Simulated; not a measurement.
# Ge (Germanium, Fd-3m): thermal expansion from first principles, part 2 of 3

Wanted: α(T), C_P(T) and B(T) of Germanium in the quasi-harmonic approximation.

Measurements to reproduce:
- volume expansion coefficient 16.2 1e-6/K, heat capacity C_P per formula unit 23.3 J/mol/K and bulk modulus 78 GPa near room temperature (given in “High-Throughput Prediction of Finite-Temperature Properties using the Quasi-Harmonic Approximation”, 2016, arXiv:1603.06924)

DFT PBEsol, scalar-relativistic, plane waves, PAW.

So far. Step 4 (Relaxing to small residual forces and stress): The residual pressure is 0.0019 GPa, small enough for phonons. Step 5 (A new level, relaxed again): The residual pressure is 0.0045 GPa, small enough for phonons. The relaxed cell has a = 5.676 Å (conventional setting).

### Step 6. The quasi-harmonic study

The study relaxes the crystal at several strains, solves the phonons on some of them and minimises the free energy at each temperature (static energy, vibrations, the electrons in a metal, and PV under a set pressure); the q-mesh sets how far the force constants reach.

The input, input.yaml:

```yaml
crystal:
  lattice:
    - [0.0, 2.8378824038, 2.8378824038]
    - [2.8378824038, 0.0, 2.8378824038]
    - [2.8378824038, 2.8378824038, 0.0]
  atoms:
    - { symbol: Ge, position: [0.0, 0.0, 0.0] }
    - { symbol: Ge, position: [0.25, 0.25, 0.25] }
kpoints:
  mp_grid: { grid: [16, 16, 16] }
hamiltonian:
  xc: pbesol
scf:
  occupations: { method: methfessel_paxton, width: 0.2 }
  lower_state_search: "off"
output:
  eigenvalues: true
basis:
  ecutwfc: 550.0
phonons:
  method: dfpt
  qmesh: [4, 4, 4]
  temperatures: { t_max: 1200.0, t_step: 50 }
  thermal_expansion: {}
```

Command:

```bash
$ dft run input.yaml --threads 8 --pin off --max-ram 16384MiB --backend cpu --events-out ev --progress --plain --runs-dir out
```

Numbers of over 12 decimals in the logs are rounded to 6 here.

The program printed:

```text
[...]
Crystal: 2 atoms, lattice volume = 45.710 Å³
Basis set: ecut = 550 eV, 1363 PW (Γ), exchange–correlation on 64×64×64 points (8 copies of the dense FFT grid, shifted against one another)
Bands: 18, of which v1, the nominal top of the filled ones, is band 14 counted from 1 (13 counted from 0)
Symmetry: 48 space group operations
[...]
k-points: 145 of 4096
[...]
SCF iter   1: F=—  HF=-8506.997826 eV  |F-HF|=—  |Δ(HF+E_count)|=         —  Δρ=2.65e-3  dr2=3.90e-3  ethr=1.77e-3  ⟨swp⟩=5.1  Hψ=11512  notcnv=0
[...]
SCF iter   9: F=-8506.996415 eV  HF=-8506.996415 eV  |F-HF|=1.82e-12  |Δ(HF+E_count)|=   1.70e-9  S|Δr|=    0.00e0  Δρ=9.67e-8  dr2=2.46e-12  ethr=1.00e-12  ⟨swp⟩=4.0  Hψ=13935  notcnv=0
SCF 1 converged in 9 iterations: F = -8506.996415 eV  dr2 = 2.46e-12
[...]
relax step   1: F+E_penalty+E_count = -8506.99641491 eV  Δ(F+E_penalty+E_count) = +0.000e0 eV  max|allowed force component| = 1.041e-17 eV/Å  Δτ_max = 0.0000 Å  (9 SCF iters, accepted)
SCF converged after 9 iterations
[...]
Free energy (F): -8506.996415 eV
[...]
Internal energy: -8506.996549 eV  (E = F + TS)
E sigma→0 (E₀):  -8506.996448 eV
Entropy (-TS):   0.000134 eV (0.067 meV/atom)
Fermi energy:    8.333592 eV
[...]
--- Stress (GPa, compression-positive) ---
        0.004454      -0.000000      -0.000000
       -0.000000       0.004454       0.000000
        0.000000      -0.000000       0.004454
  P = ⅓ Tr σ = 0.0045 GPa (0.045 kbar)
--- Band table (eV; the first three rows and the last of 145) ---
  k-point 0: bands = [... 10 lower, -4.4076, 8.2118, 8.3148, 8.3148, 8.3148, 10.8372, 10.8372, 10.8372]
  k-point 1: bands = [... 10 lower, -4.3601, 7.1366, 8.2172, 8.2172, 9.0663, 10.9672, 10.9672, 11.0324]
  k-point 2: bands = [... 10 lower, -4.2186, 5.9275, 7.9821, 7.9821, 9.2689, 11.2820, 11.2820, 11.7302]
  k-point 144: bands = [... 10 lower, -0.4530, -0.4530, 4.4234, 4.4234, 12.5580, 12.5580, 12.9412, 12.9412]
── thermal expansion: 3 new cells, 3 in all ──
thermal expansion: relaxation of cell 2
thermal expansion: relaxation of cell 3
── thermal expansion: 2 new cells, 5 in all ──
thermal expansion: relaxation of cell 4
thermal expansion: electrons of cell 4
thermal expansion: phonons of cell 4
thermal expansion: relaxation of cell 5
thermal expansion: electrons of cell 1
thermal expansion: electrons of cell 2
thermal expansion: electrons of cell 3
thermal expansion: electrons of cell 5
thermal expansion: phonons of cell 5
── thermal expansion: 5 new cells, 10 in all ──
thermal expansion: relaxation of cell 6
thermal expansion: relaxation of cell 7
thermal expansion: relaxation of cell 8
thermal expansion: relaxation of cell 9
thermal expansion: relaxation of cell 10
thermal expansion: electrons of cell 6
thermal expansion: electrons of cell 7
thermal expansion: electrons of cell 8
thermal expansion: electrons of cell 9
thermal expansion: electrons of cell 10
thermal expansion: phonons of cell 6
thermal expansion: phonons of cell 7
--- Relaxed structure (1 steps of the walk, 1 accepted, 0 SCFs on fresh bases) ---
  F+E_penalty+E_count = -8506.99641491 eV   max|allowed force component| = 1.041e-17 eV/Å
  atoms:
    - { symbol: Ge, position: [0.0, 0.0, 0.0] }
    - { symbol: Ge, position: [0.25, 0.25, 0.25] }
--- Thermal expansion: 10 cells in 3 rounds, 0 GPa ---
  no lower state was looked for at cell 4: scf.lower_state_search: off
  without vibrations: a 4.01352, b 4.01352, c 4.01352 Å, V 45.7154 Å³, B 67.31 GPa
  at 0 K: a 4.01881, b 4.01881, c 4.01881 Å, V 45.8962 Å³, B 66.33 GPa
  zero-point expansion: a +0.132, b +0.132, c +0.132, V +0.396 %
      T/K        a/Å        b/Å        c/Å       V/Å³ | expansion of a, b, c, V (1e-6/K)   | that of V in the mean from 25 °C | C_P, C_V (J/mol K of the cell) | B_T, B_S (GPa)
     0.00    4.01881    4.01881    4.01881    45.8962 |    0.00    0.00    0.00    0.00 |   11.38 |     0.000     0.000 |    66.33    66.33
   150.00    4.01983    4.01983    4.01983    45.9311 |    4.64    4.64    4.64   13.93 |   17.79 |    37.952    37.899 |    65.62    65.71
   298.15    4.02337    4.02337    4.02337    46.0525 |    6.75    6.75    6.75   20.24 |       - |    46.492    46.275 |    64.22    64.52
   400.00    4.02625    4.02625    4.02625    46.1518 |    7.29    7.29    7.29   21.88 |   21.15 |    48.191    47.855 |    63.20    63.65
   550.00    4.03083    4.03083    4.03083    46.3092 |    7.81    7.81    7.81   23.43 |   22.13 |    49.374    48.855 |    61.69    62.35
   700.00    4.03568    4.03568    4.03568    46.4766 |    8.22    8.22    8.22   24.65 |   22.91 |    50.043    49.327 |    60.17    61.04
   850.00    4.04077    4.04077    4.04077    46.6527 |    8.59    8.59    8.59   25.76 |   23.61 |    50.541    49.611 |    58.64    59.74
  1000.00    4.04609    4.04609    4.04609    46.8372 |    8.95    8.95    8.95   26.86 |   24.28 |    50.986    49.823 |    57.10    58.44
  1150.00    4.05164    4.05164    4.05164    47.0302 |    9.33    9.33    9.33   27.98 |   24.92 |    51.427    50.010 |    55.56    57.14
  1200.00    4.05354    4.05354    4.05354    47.0965 |    9.46    9.46    9.46   28.37 |   25.14 |    51.579    50.071 |    55.04    56.70
  the static fit leaves 0.001 meV an atom of the energies and, of the stresses, 0.001 GPa of each cell's largest along a strain (root mean squares over the cells), whose Pulay part it has at -0.004 GPa
  vibrations' free energy: its fit passes through its cells
  the electrons' free energy at temperature is in it; its fit leaves 0.0008 meV an atom at the most
  free energies summed between the sampled wave vectors
  estimated error of the fitted expansion in any direction: up to 0.039e-6/K, at 1200 K, with few degrees of freedom (an estimate, not a bound: it was exceeded on models of known expansion)
  by sums over the sampled wave vectors an expansion of the volume parts by up to 1.03e-6/K
  by a static energy of one degree less an expansion of the volume parts by up to 0.02e-6/K
  no band gap in 3 cells: 5, 7, 10, and one in the others
```

Run time: 36 min. Hardware: 8 threads of Arm Neoverse V1, shared host; peak memory 10 GiB.

This step gave:

| Property | Result |
| --- | --- |
| pressure | 0.004454 GPa |
| volume expansion coefficient at 298 K | 20.24 1e-6/K |
| C_P at 298 K | 23.25 J/mol-atom/K |
| entropy at 298 K | 32.56 J/mol-atom/K |
| isothermal bulk modulus at 298 K | 64.22 GPa |
| Grüneisen parameter at 298 K | 0.7789 |
| volume at 298 K | 23.03 Å³/atom |
| principal linear expansion coefficients at 298 K | 6.746, 6.746, 6.746 1e-6/K |

Strained cells of the study; zero-point energy where phonons were solved; the pressures are stresses at a fixed cutoff and can carry an offset from the finite basis. Expansion cells, by row:

| cell | \|a\| (Å) | \|b\| (Å) | \|c\| (Å) | V (Å³/atom) | E - E_lowest (meV/atom) | pressure, compression positive (GPa) | gap (eV) | zero-point energy (meV/atom) |
| --- | --- | --- | --- | --- | --- | --- | --- | --- |
| 1 | 4.013 | 4.013 | 4.013 | 22.86 | 0 | 0.001 | 1.78e-15 | - |
| 2 | 4.045 | 4.045 | 4.045 | 23.41 | 2.665 | -1.518 | 5.33e-15 | - |
| 3 | 3.982 | 3.982 | 3.982 | 22.32 | 2.81 | 1.698 | 0.1141 | - |
| 4 | 4.014 | 4.014 | 4.014 | 22.86 | 0 | -0.021 | 1.60e-14 | 34.17 |
| 5 | 4.034 | 4.034 | 4.034 | 23.21 | 1.094 | -0.99 | - | 33.6 |
| 6 | 4.049 | 4.049 | 4.049 | 23.46 | 3.202 | -1.656 | 1.07e-14 | 33.19 |
| 7 | 4.066 | 4.066 | 4.066 | 23.77 | 7.074 | -2.398 | - | 32.7 |
| 8 | 3.974 | 3.974 | 3.974 | 22.19 | 4.33 | 2.133 | 0.1664 | - |
| 9 | 3.994 | 3.994 | 3.994 | 22.52 | 1.05 | 1.018 | 0.02948 | - |
| 10 | 4.093 | 4.093 | 4.093 | 24.23 | 15.56 | -3.424 | - | - |

Quasi-harmonic; a, b, c are the run's own cell vectors. Expansion, by row:

| T (K) | a (Å) | b (Å) | c (Å) | alpha (deg) | beta (deg) | gamma (deg) | cell volume (Å³/cell) | alpha_a (1e-6/K) | alpha_b (1e-6/K) | alpha_c (1e-6/K) | alpha_V (1e-6/K) | C_P (J/mol-atom/K) | C_V (J/mol-atom/K) | S (J/mol-atom/K) | B_T (GPa) | B_S (GPa) | Grueneisen | extrapolation | fit error (1e-6/K) |
| --- | --- | --- | --- | --- | --- | --- | --- | --- | --- | --- | --- | --- | --- | --- | --- | --- | --- | --- | --- |
| 0 | 4.019 | 4.019 | 4.019 | 60 | 60 | 60 | 45.9 | 0 | 0 | 0 | 0 | 0 | 0 | 0 | 66.33 | 66.33 | - | 0 | 0 |
| 50 | 4.019 | 4.019 | 4.019 | 60 | 60 | 60 | 45.9 | 0.13 | 0.13 | 0.13 | 0.38 | 6.862 | 6.862 | 3.745 | 66.28 | 66.28 | 0.051 | 0 | 0 |
| 100 | 4.019 | 4.019 | 4.019 | 60 | 60 | 60 | 45.91 | 2.71 | 2.71 | 2.71 | 8.13 | 14.53 | 14.52 | 11 | 66.02 | 66.04 | 0.511 | 0 | 0 |
| 150 | 4.02 | 4.02 | 4.02 | 60 | 60 | 60 | 45.93 | 4.64 | 4.64 | 4.64 | 13.93 | 18.98 | 18.95 | 17.83 | 65.62 | 65.71 | 0.667 | 0 | 0 |
| 200 | 4.021 | 4.021 | 4.021 | 60 | 60 | 60 | 45.97 | 5.71 | 5.71 | 5.71 | 17.14 | 21.26 | 21.21 | 23.64 | 65.16 | 65.33 | 0.729 | 0 | 0 |
| 250 | 4.022 | 4.022 | 4.022 | 60 | 60 | 60 | 46.01 | 6.34 | 6.34 | 6.34 | 19.03 | 22.52 | 22.43 | 28.53 | 64.69 | 64.92 | 0.76 | 0 | 0.01 |
| 298.1 | 4.023 | 4.023 | 4.023 | 60 | 60 | 60 | 46.05 | 6.75 | 6.75 | 6.75 | 20.24 | 23.25 | 23.14 | 32.56 | 64.22 | 64.52 | 0.779 | 0 | 0.01 |
| 300 | 4.023 | 4.023 | 4.023 | 60 | 60 | 60 | 46.05 | 6.76 | 6.76 | 6.76 | 20.28 | 23.27 | 23.16 | 32.71 | 64.2 | 64.5 | 0.78 | 0 | 0.01 |
| 350 | 4.025 | 4.025 | 4.025 | 60 | 60 | 60 | 46.1 | 7.06 | 7.06 | 7.06 | 21.18 | 23.76 | 23.62 | 36.34 | 63.7 | 64.08 | 0.793 | 0 | 0.01 |
| 400 | 4.026 | 4.026 | 4.026 | 60 | 60 | 60 | 46.15 | 7.29 | 7.29 | 7.29 | 21.88 | 24.09 | 23.93 | 39.53 | 63.2 | 63.65 | 0.803 | 0 | 0.01 |
| 450 | 4.028 | 4.028 | 4.028 | 60 | 60 | 60 | 46.2 | 7.49 | 7.49 | 7.49 | 22.47 | 24.34 | 24.14 | 42.38 | 62.7 | 63.21 | 0.812 | 0 | 0.01 |
| 500 | 4.029 | 4.029 | 4.029 | 60 | 60 | 60 | 46.26 | 7.66 | 7.66 | 7.66 | 22.97 | 24.53 | 24.31 | 44.96 | 62.2 | 62.78 | 0.819 | 0 | 0.01 |
| 550 | 4.031 | 4.031 | 4.031 | 60 | 60 | 60 | 46.31 | 7.81 | 7.81 | 7.81 | 23.43 | 24.69 | 24.43 | 47.3 | 61.69 | 62.35 | 0.825 | 0 | 0.01 |
| 600 | 4.032 | 4.032 | 4.032 | 60 | 60 | 60 | 46.36 | 7.95 | 7.95 | 7.95 | 23.86 | 24.81 | 24.52 | 49.46 | 61.18 | 61.91 | 0.831 | 0 | 0.01 |
| 650 | 4.034 | 4.034 | 4.034 | 60 | 60 | 60 | 46.42 | 8.09 | 8.09 | 8.09 | 24.26 | 24.92 | 24.6 | 51.45 | 60.68 | 61.48 | 0.836 | 0 | 0.01 |
| 700 | 4.036 | 4.036 | 4.036 | 60 | 60 | 60 | 46.48 | 8.22 | 8.22 | 8.22 | 24.65 | 25.02 | 24.66 | 53.3 | 60.17 | 61.04 | 0.841 | 0 | 0.01 |
| 750 | 4.037 | 4.037 | 4.037 | 60 | 60 | 60 | 46.53 | 8.34 | 8.34 | 8.34 | 25.03 | 25.11 | 24.72 | 55.03 | 59.66 | 60.61 | 0.846 | 0 | 0.01 |
| 800 | 4.039 | 4.039 | 4.039 | 60 | 60 | 60 | 46.59 | 8.47 | 8.47 | 8.47 | 25.4 | 25.19 | 24.76 | 56.65 | 59.15 | 60.17 | 0.851 | 0 | 0.01 |
| 850 | 4.041 | 4.041 | 4.041 | 60 | 60 | 60 | 46.65 | 8.59 | 8.59 | 8.59 | 25.76 | 25.27 | 24.81 | 58.18 | 58.64 | 59.74 | 0.856 | 0 | 0.01 |
| 900 | 4.043 | 4.043 | 4.043 | 60 | 60 | 60 | 46.71 | 8.71 | 8.71 | 8.71 | 26.13 | 25.35 | 24.84 | 59.63 | 58.13 | 59.3 | 0.86 | 0 | 0.01 |
| 950 | 4.044 | 4.044 | 4.044 | 60 | 60 | 60 | 46.77 | 8.83 | 8.83 | 8.83 | 26.5 | 25.42 | 24.88 | 61 | 57.62 | 58.87 | 0.864 | 0 | 0.01 |
| 1000 | 4.046 | 4.046 | 4.046 | 60 | 60 | 60 | 46.84 | 8.95 | 8.95 | 8.95 | 26.86 | 25.49 | 24.91 | 62.31 | 57.1 | 58.44 | 0.868 | 0 | 0.01 |
| 1050 | 4.048 | 4.048 | 4.048 | 60 | 60 | 60 | 46.9 | 9.08 | 9.08 | 9.08 | 27.23 | 25.57 | 24.94 | 63.55 | 56.59 | 58 | 0.873 | 0 | 0.02 |
| 1100 | 4.05 | 4.05 | 4.05 | 60 | 60 | 60 | 46.96 | 9.2 | 9.2 | 9.2 | 27.61 | 25.64 | 24.97 | 64.74 | 56.08 | 57.57 | 0.877 | 0 | 0.02 |
| 1150 | 4.052 | 4.052 | 4.052 | 60 | 60 | 60 | 47.03 | 9.33 | 9.33 | 9.33 | 27.98 | 25.71 | 25 | 65.89 | 55.56 | 57.14 | 0.881 | 0 | 0.03 |
| 1200 | 4.054 | 4.054 | 4.054 | 60 | 60 | 60 | 47.1 | 9.46 | 9.46 | 9.46 | 28.37 | 25.79 | 25.04 | 66.98 | 55.04 | 56.7 | 0.884 | 0 | 0.04 |

The expansion coefficient by temperature; values in 1e-6/K:

| temperature (K) | volume | principal 1 |
| --- | --- | --- |
| 0 | 0 | 0 |
| 100 | 8.13 | 2.71 |
| 200 | 17.1 | 5.71 |
| 298 | 20.2 | 6.75 |
| 350 | 21.2 | 7.06 |
| 450 | 22.5 | 7.49 |
| 550 | 23.4 | 7.81 |
| 600 | 23.9 | 7.95 |
| 700 | 24.6 | 8.22 |
| 800 | 25.4 | 8.47 |
| 900 | 26.1 | 8.71 |
| 1000 | 26.9 | 8.95 |
| 1100 | 27.6 | 9.2 |
| 1200 | 28.4 | 9.46 |

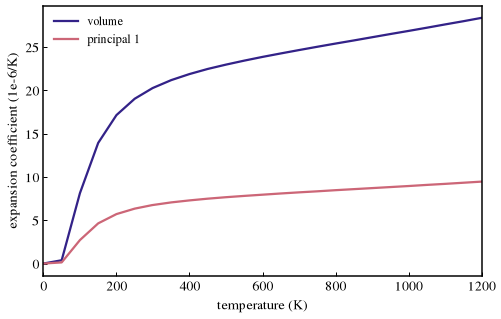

Expansion coefficient, plotted against temperature.

At 298 K the volume expansion is 20.2 × 10⁻⁶/K and B_T is 64.2 GPa.

### Step 7. The quasi-harmonic study, cutoff 487.2 eV, k-mesh 24×24×24

The study relaxes the crystal at several strains, solves the phonons on some of them and minimises the free energy at each temperature (static energy, vibrations, the electrons in a metal, and PV under a set pressure); the q-mesh sets how far the force constants reach.

Edit input.yaml of step 6 so:

```diff
@@ -9,3 +9,3 @@
 kpoints:
-  mp_grid: { grid: [16, 16, 16] }
+  mp_grid: { grid: [24, 24, 24] }
 hamiltonian:
@@ -17,4 +17,2 @@
   eigenvalues: true
-basis:
-  ecutwfc: 550.0
 phonons:
```

The program printed:

```text
The last accepted step is kept in <dir> (removed where the run ends without a failure and the disk answers)
Engine: dft, aarch64-unknown-linux-gnu
Pseudopotentials: kind: paw
Pseudopotential: Ge, paw, valence charge 14, recommended cutoff 420 eV (normal), Ge.paw
Functional definition: PBEsol
  exchange = pbesol_x
  correlation = pbesol_c
Crystal: 2 atoms, lattice volume = 45.710 Å³
Basis set: ecut = 487.2 eV, 1139 PW (Γ), exchange–correlation on 60×60×60 points (8 copies of the dense FFT grid, shifted against one another)
Bands: 18, of which v1, the nominal top of the filled ones, is band 14 counted from 1 (13 counted from 0)
Symmetry: 48 space group operations
Space group: Fd-3m (ITA 227), of the structure as read, at distance tolerance 3.6e-5 Å
k-points: 413 of 13824
Non-local potential: Ge, projectors of the file, l = 0: 2, l = 1: 2, l = 2: 3, l = 3: 1
PAW form: soft (Blöchl's): semilocal exchange-correlation on the pseudo side does not see the compensation charge
PAW frozen core: Ge, regenerated for the run's functional, and the local potential with it (the file was generated under x = pbe(κ = 0.804, μ = 0.219515), c = pbe(β = 0.066725))
PAW one-centre angular grid: Ge, 590 points (default); XC on 64 Gauss nodes
Initial density: superposition of atomic densities (neutral atoms: chi_scale 0, normalization atom), corrected by the library's trained network
Initial wavefunctions: pseudopotential atomic-orbital guess
Functional: x = pbesol(κ = 0.804, μ = 0.123457), c = pbesol(β = 0.046)
SCF iter   1: F=—  HF=-8506.997401 eV  |F-HF|=—  |Δ(HF+E_count)|=         —  Δρ=2.65e-3  dr2=3.90e-3  ethr=1.77e-3  ⟨swp⟩=5.0  Hψ=32639  notcnv=0
preconditioner: auto → Kerker (q_TF=auto, 2.514 Å⁻¹)  [metal: Δε(μ)=0.084 eV  Ē_g=23.316 eV  σ=0.200 eV  W_gap=0.34  n_scr=14 (ndim 8)  ℏωp=29.1 eV  f_vac=0.082  D(μ)=0.02/eV (n_scr^D=0)]
SCF iter   2: F=—  HF=-8506.996014 eV  |F-HF|=—  |Δ(HF+E_count)|=   1.39e-3  S|Δr|=    0.00e0  Δρ=1.78e-3  dr2=1.99e-3  ethr=1.39e-5  ⟨swp⟩=1.6  Hψ=11417  notcnv=0
SCF iter   3: F=—  HF=-8506.996006 eV  |F-HF|=—  |Δ(HF+E_count)|=   7.86e-6  S|Δr|=    0.00e0  Δρ=6.99e-4  dr2=2.39e-4  ethr=7.11e-6  ⟨swp⟩=2.0  Hψ=13143  notcnv=0
SCF iter   4: F=—  HF=-8506.996068 eV  |F-HF|=—  |Δ(HF+E_count)|=   6.15e-5  S|Δr|=    0.00e0  Δρ=4.13e-4  dr2=1.16e-4  ethr=8.55e-7  ⟨swp⟩=2.0  Hψ=12754  notcnv=0
SCF iter   5: F=—  HF=-8506.996011 eV  |F-HF|=—  |Δ(HF+E_count)|=   5.66e-5  S|Δr|=    0.00e0  Δρ=2.20e-4  dr2=1.21e-5  ethr=4.13e-7  ⟨swp⟩=2.0  Hψ=13219  notcnv=0
SCF iter   6: F=—  HF=-8506.996021 eV  |F-HF|=—  |Δ(HF+E_count)|=   1.05e-5  S|Δr|=    0.00e0  Δρ=4.02e-5  dr2=3.31e-7  ethr=4.32e-8  ⟨swp⟩=2.0  Hψ=13241  notcnv=0
[...]
E_closure    = -0.000000  (closes the sum)
  Σ components = -8506.996022   (vs F -8506.996022, Δ=0.00e0)
--- Forces (eV/Å), atoms counted from 1 ---
  atom   1  Ge     0.00000000     0.00000000    -0.00000000
  atom   2  Ge     0.00000000     0.00000000    -0.00000000
  max |Σ_I F_I| component: 1.02e-16 eV/Å
--- Stress (GPa, compression-positive) ---
       -0.004054      -0.000000      -0.000000
       -0.000000      -0.004054       0.000000
        0.000000      -0.000000      -0.004054
  P = ⅓ Tr σ = -0.0041 GPa (-0.041 kbar)
--- Band table (eV; the first three rows and the last of 413) ---
  k-point 0: bands = [... 10 lower, -4.4076, 8.2118, 8.3149, 8.3149, 8.3149, 10.8373, 10.8373, 10.8373]
  k-point 1: bands = [... 10 lower, -4.3865, 7.5279, 8.2700, 8.2700, 8.8598, 10.8970, 10.8970, 10.9173]
  k-point 2: bands = [... 10 lower, -4.3233, 6.7368, 8.1491, 8.1491, 9.1986, 11.0586, 11.0586, 11.2101]
  k-point 412: bands = [... 10 lower, -0.4530, -0.4530, 4.4235, 4.4235, 12.5581, 12.5581, 12.9414, 12.9414]
── thermal expansion: 3 new cells, 3 in all ──
thermal expansion: relaxation of cell 2
thermal expansion: relaxation of cell 3
── thermal expansion: 2 new cells, 5 in all ──
thermal expansion: relaxation of cell 4
thermal expansion: electrons of cell 4
thermal expansion: phonons of cell 4
thermal expansion, phonons of cell 4: phonons.qmesh, q = [0.0000, 0.0000, 0.2500]: its response loops start from zero, take more passes and end by a threshold: the memory limit or budget leaves too little room for the subspace of the ground state's own states beside the solves, or none could be made (phonons.method)
this run last wrote the structure of step 1 to <dir>
--- Relaxed structure (1 steps of the walk, 1 accepted, 0 SCFs on fresh bases) ---
  F+E_penalty+E_count = -8506.99602168 eV   max|allowed force component| = 2.313e-17 eV/Å
  atoms:
    - { symbol: Ge, position: [0.0, 0.0, 0.0] }
    - { symbol: Ge, position: [0.25, 0.25, 0.25] }
--- Thermal expansion: 5 cells in 2 rounds, 0 GPa ---
  no lower state was looked for at cell 4: scf.lower_state_search: off
  not told: phonons.thermal_expansion: the phonons of cell 4: memory limit exceeded: the `dfpt response` phase needs 18.92 GiB against the run's memory maximum of 16.00 GiB (under checkpoint.write the finished calculations of the cells are kept, for this input alone)
Error: phonons.thermal_expansion: the phonons of cell 4: memory limit exceeded: the `dfpt response` phase needs 18.92 GiB against the run's memory maximum of 16.00 GiB; largest carriers: scf state 8.29 GiB, retained responses 3.32 GiB, fixed right-hand sides 3.27 GiB, plane-wave basis 1.96 GiB, augmentation at the wavevector 0.73 GiB; wavefunction blocks cannot be spilled: a `phonons` calculation is not among those that spill (`scf`, `evaluate`, and `md` and `relax` at a fixed cell) (under checkpoint.write the finished calculations of the cells are kept, for this input alone)
with nothing else changed it takes a maximum of at least 18.93 GiB, with nothing to spare, and 20.82 GiB leaves up to a tenth: --max-ram 20.82GiB where that set the maximum, else more of the term that did, and with no share typed, where 20.82 GiB is over 0.88 of the host's memory or its container's limit, a share of 0.88 or more that holds the maximum too (--max-ram-frac F), where one does; The budget is ten eleventh [...]
[key lines of the parts left out:]
SCF converged after 10 iterations
Free energy (F): -8506.996022 eV
Fermi energy:    8.349147 eV
```

Elapsed: 21 min, on 8 threads; peak memory 13 GiB.

The run ended with an error.

The program's message: “phonons.thermal_expansion: the phonons of cell 4: memory limit exceeded: the `dfpt response` phase needs 18.92 GiB against the run's memory maximum of 16.00 GiB; largest carriers: scf state 8.29 GiB, …”

[end of part 2 of 3]

[Logs are printed without paths, hosts, clocks, repeated set-up lines and the standing remarks that a program may print on its own settings, such as how far it seeks lower states.]

[Hosts, paths, dates, database ids (printed as entryN), source tags and the programs' standing remarks are cut or masked in the printed files.]

[A step with changed settings may run another functional than the one named; its input shows which.]

[Pressures of single members of a volume series are the stress at the run's cutoff; with an incomplete basis they can lie off −dE/dV of the same runs, and they are not shown converged.]
